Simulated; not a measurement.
# How the atoms sit in TaF₅

TaF₅, monoclinic, space group C2/m (No. 12), a = 9.597 Å, b = 14.436 Å, c = 5.016 Å and β = 97.7°. Cell and atoms were relaxed with r²SCAN.

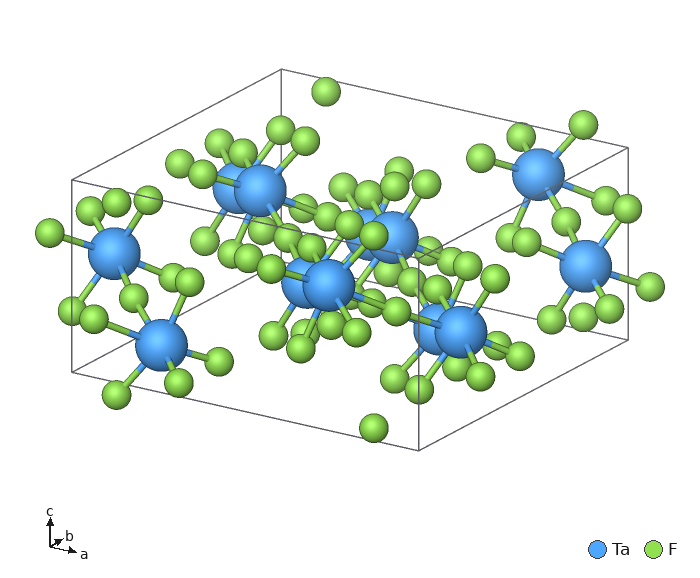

The frame is the conventional cell. Atoms beyond the cell are drawn where they complete the neighbours of those inside.

Around each Ta lie six F, at the corners of a distorted octahedron, 1.83–2.08 Å away. The TaF₆ octahedra share corners with one another. The bonds drawn end within small groups of atoms, which aren't bound to one another.

The conventional cell holds 8 formula units in 688.7 Å³, which makes a density of 5.32 g/cm³. The structure is taken as given: this run doesn't tell whether it is the form that the compound takes at room conditions.

The run (cell relaxation, r2SCAN, TaF5, 24 atoms, k-mesh 4×4×6, cutoff 500 eV) took 4.8 min on 4 threads of Arm Neoverse V1, shared host.
